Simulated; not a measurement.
# K_i in K₄BeP₂ by LDA and PBEsol

A K interstitial, placed in a void with 4 neighbours (K_i) in K₄BeP₂ (R3̄m), in a supercell of 56 atoms, run with LDA and with PBEsol, both on PBEsol geometries. Chemical potentials are those of the pure elements in each functional. For K this is the K-rich limit, where the defect costs the least; other conditions shift all charge states alike. Each panel has its own valence edge at zero. The table lists the levels that lie inside the gap in both.

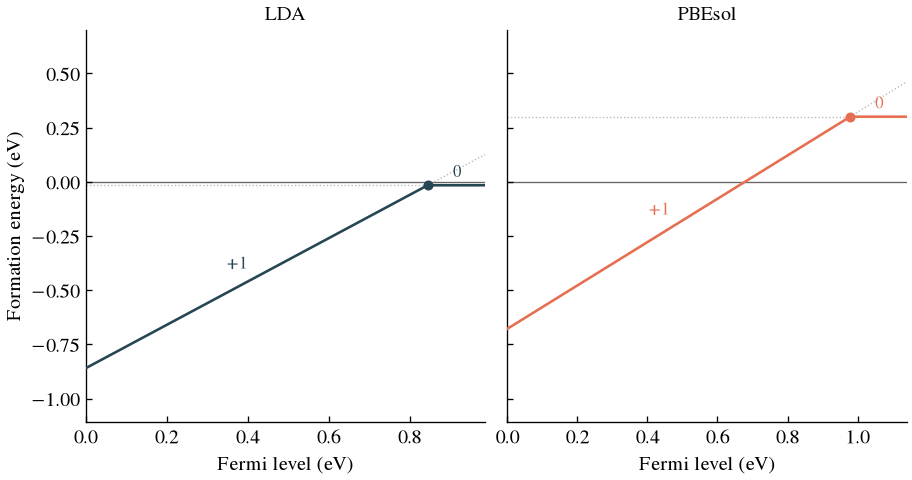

```
level above the valence edge (eV)   LDA  PBEsol
                          ε(+1/0)  0.84    0.98
                              gap  0.99    1.14
```

The gap opens from 0.99 eV in LDA to 1.14 eV in PBEsol. Through the gap the lowest state goes +1 → 0 in both. ε(+1/0) moves up by 0.13 eV, counted from each one's valence edge. Under these conditions the neutral defect costs −0.02 eV in LDA and 0.30 eV in PBEsol. Charge states from +1 to −1 were run. Charges whose carriers would sit in a band of the host aren't drawn. Only this site was run; in some charge states another one may be lower. Levels within about 0.2 eV of a band edge can't be told from shallow ones in a cell of 56 atoms. Where a line runs below zero the crystal would take up the defect until the Fermi level has moved. Dotted lines continue the other charge states. The host's structure is taken as given; whether K₄BeP₂ has it at room conditions isn't tested.

Values given without a source come from calculations.

Wall times in the study that this comes from, which may hold more runs than are used here, all on 4 threads of Arm Neoverse V2, shared host:

| run | level | formula | atoms | charge | k-mesh | cutoff | runs | wall time |
| --- | --- | --- | --- | --- | --- | --- | --- | --- |
| cell relaxation | PBEsol | K4BeP2 | 7 | 0 | 6×6×6 | 420 eV | 1 | 13 s |
| DFPT phonons | PBEsol | K4BeP2 | 7 | 0 | 5×5×5 | 420 eV | 1 | 2.7 min |
| relaxation of atoms | PBEsol | K33Be8P16 | 57 | -1 to +1 | 1×1×1 | 420 eV | 2 | 41 to 42 s each |
| relaxation of atoms | PBEsol, spin-polarised | K33Be8P16 | 57 | 0 | 1×1×1 | 420 eV | 1 | 85 s |
| relaxation of atoms | PBEsol | K4BeP2 | 7 in the unit cell | 0 | 1×1×1 | 420 eV | 1 | 23 s |
| SCF, from a saved state | PBEsol | K33Be8P16 | 57 | -1 to +1 | 1×1×1 | 420 eV | 2 | 8.9 to 9 s each |
| SCF and fields at the nuclei, from a saved state | PBEsol, spin-polarised | K33Be8P16 | 57 | 0 | 1×1×1 | 420 eV | 1 | 21 s |
| SCF | PBEsol | K4BeP2 | 56 | 0 | 1×1×1 | 420 eV | 1 | 21 s |
| place-levels (post-processing) | PBEsol | K33Be8P16 | 57 | 0 | – | – | 1 | 7.7 s |
| SCF | LDA | K33Be8P16 | 57 | -1 to +1 | 1×1×1 | 420 eV | 2 | 12 to 13 s each |
| SCF | LDA, spin-polarised | K33Be8P16 | 57 | 0 | 1×1×1 | 420 eV | 1 | 31 s |
| SCF | LDA | K4BeP2 | 56 | 0 | 1×1×1 | 420 eV | 1 | 19 s |
| place-levels (post-processing) | LDA | K33Be8P16 | 57 | 0 | – | – | 1 | 7.9 s |

Each time is that of one step. Some steps read the files of earlier runs, which need not all be listed here.
